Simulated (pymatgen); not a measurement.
# BaCr₂As₂: X-ray powder diffraction

BaCr₂As₂, tetragonal, space group I4/mmm (No. 139), a = 4.130 Å and c = 12.993 Å (computed by DFT). The X-ray powder pattern was calculated from the crystal structure from 1° to 20° for X-rays of 0.4959 Å (kinematic theory, neutral, spherical atoms, the atoms at rest). Lines under 2 % of the strongest are left out.

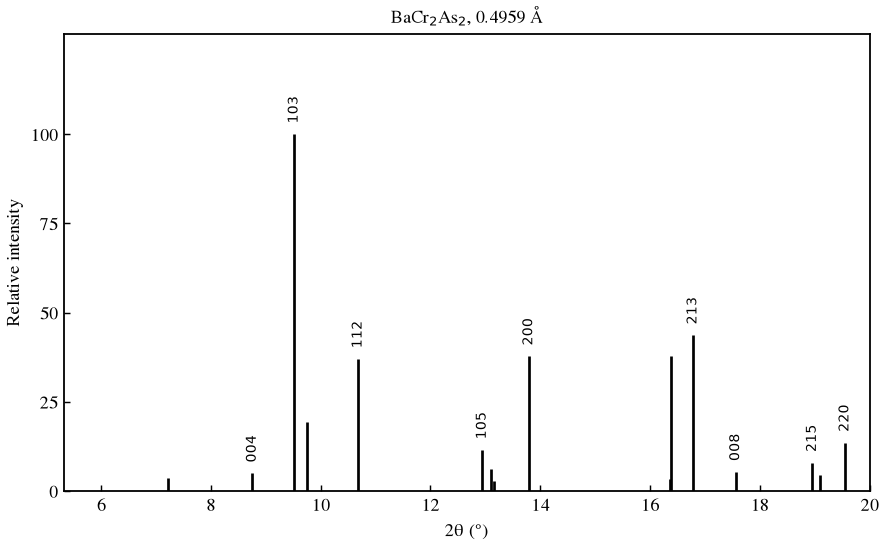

The strongest line is (103) at 2θ = 9.52°, which by Bragg's law belongs to a spacing of 2.989 Å. The next strongest, (213) at 16.78°, reaches 44 % of it. No line with an odd h + k + l appears, since the cell is body-centred. The lines (004) and (008) are orders of reflection by the same planes, stacked along the long c axis. Towards low angles the pattern ends with (101) at 7.22°, from planes 3.936 Å apart.

Cost of the run (pymatgen, X-ray powder pattern, BaCr2As2): 1.5 s of wall time on 1 thread of Arm Neoverse V1, shared host.
